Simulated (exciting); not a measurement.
# A series of single points on NbRu

System: NbRu (Pm-3m, 2 atoms in the cell).
Method: Kohn-Sham DFT of a periodic cell, PBE, all-electron LAPW+lo, shipped species files, no spin polarisation (exciting sodium).

The 6 runs differ only in the geometry, by an even scaling of the cell at fixed fractional positions. The structure derives from an entry of the Crystallography Open Database.

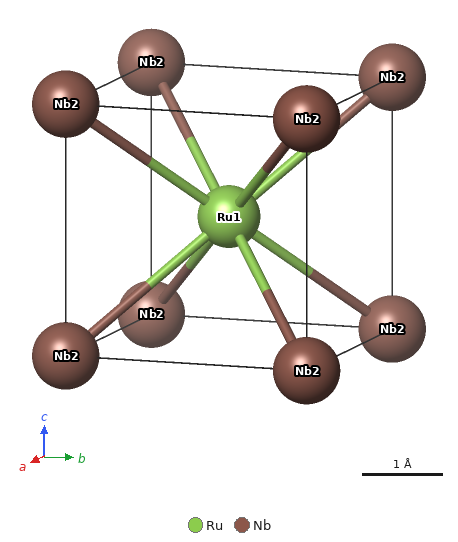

Figure 1. The structure of run 4 (ball-and-stick view of the cell of the calculation, seen slightly off an axis; atoms are numbered from 1 in the order of the input).

### Input of run 4
```
<input>
  <title>NbRu</title>
  <structure speciespath="./" tshift="false">
    <crystal scale="1">
      <basevect>6.056736082287 0.000000000000 0.000000000000</basevect>
      <basevect>0.000000000000 6.056736082287 0.000000000000</basevect>
      <basevect>0.000000000000 0.000000000000 6.056736082287</basevect>
    </crystal>
    <species speciesfile="Ru.xml" rmt="2.3">
      <atom coord="0.500000000000 0.500000000000 0.500000000000"/>
    </species>
    <species speciesfile="Nb.xml" rmt="2.3">
      <atom coord="0.000000000000 0.000000000000 0.000000000000"/>
    </species>
  </structure>
  <groundstate do="fromscratch" ngridk="8 8 8" rgkmax="9" gmaxvr="14" lmaxapw="10" lmaxmat="10" lmaxvr="8" xctype="GGA_PBE" stype="Fermi Dirac" swidth="0.00183747" nempty="18" ValenceRelativity="iora*" epsengy="1e-05" epspot="1e-05" maxscl="60" outputlevel="normal"/>
</input>
```

Command:
```bash
OMP_NUM_THREADS=1 exciting_smp
```

Lattice vectors (Å) and fractional positions of run 4:
```
   3.205087    0.000000    0.000000
   0.000000    3.205087    0.000000
   0.000000    0.000000    3.205087
Ru  0.500000  0.500000  0.500000
Nb  0.000000  0.000000  0.000000
```

Run 5 has the same physical settings and fractional positions; its lattice vectors (Å) are:
```
   3.225900    0.000000    0.000000
   0.000000    3.225900    0.000000
   0.000000    0.000000    3.225900
```

### Results, with one run withheld

```csv
run,volume per atom (Å³),"free energy per atom, from the lowest run given (meV)"
1,15.171,33.21
2,15.494,10.93
3,15.817,0.00
4,16.462,7.13
5,16.785,?
6,17.108,46.84
```

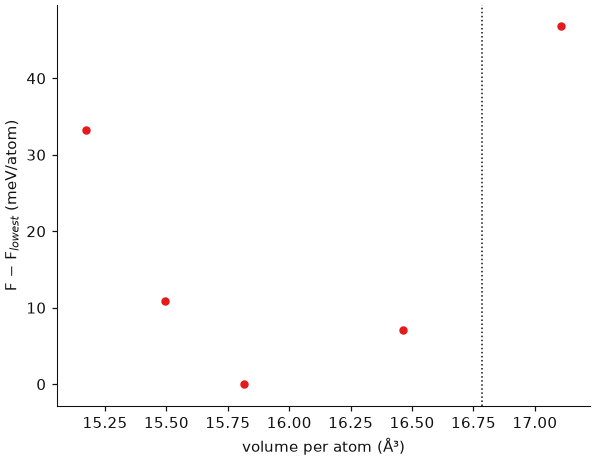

Figure 2. Free energy per atom of the runs given; the dotted line marks run 5.

Fit the runs given and predict run 5.

A cubic polynomial in V^(−2/3) (the Birch–Murnaghan form), fitted to the 5 runs given, misses them by at most 0.03 meV per atom. With x = V^(−2/3) − 0.15758 Å⁻², it reads F = −1.6988 + 301.57 x + 1.053e+06 x² + 1.3312e+06 x³ (meV per atom). At run 5 it gives 23.35 meV per atom, and the run itself gives 23.44. The fit has its minimum at 16.008 Å³ per atom, where V d²F/dV² gives 232 GPa: the bulk modulus at this level, since symmetry fixes the shape and the positions.

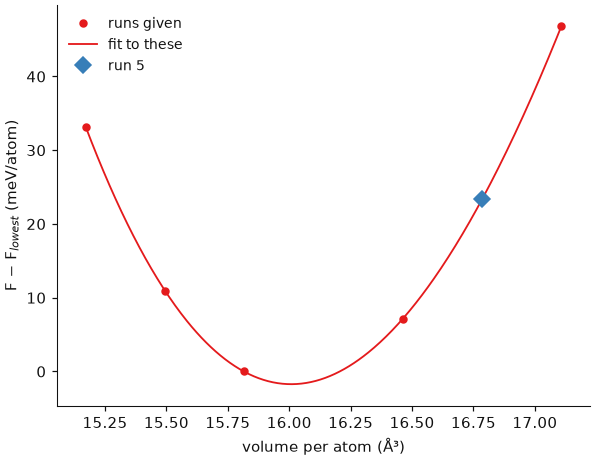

Figure 3. The fit and the withheld run.

### Some lines of the output (run 5)
```
[...]
 Fermi energy                               :         0.46540192
 DOS at Fermi energy (states/Ha/cell)       :       114.64478318
 Absolute change in total energy   (target) :  0.711033E-05  ( 0.100000E-04)
 Total energy                               :     -8352.34284962
 Fermi energy                               :         0.46540193
 DOS at Fermi energy (states/Ha/cell)       :       114.64476232
 Absolute change in total energy   (target) :  0.100089E-04  ( 0.100000E-04)
 Total energy                               :     -8352.34284895
 DOS at Fermi energy (states/Ha/cell)       :       114.64475965
 Absolute change in total energy   (target) :  0.668382E-06  ( 0.100000E-04)
 DOS at Fermi energy (states/Ha/cell)       :       114.64475968
 Absolute change in total energy   (target) :  0.509317E-09  ( 0.100000E-04)
 Total energy                               :     -8352.34284900
 DOS at Fermi energy (states/Ha/cell)       :       114.64475962
```

Timing: 6 timed runs behind this (PBE equation of state; inputs of 2 atoms) took 61 to 77 s of wall time each (median 71 s), on one thread of Arm Neoverse V1. The hosts were shared with other jobs, which can slow a run.
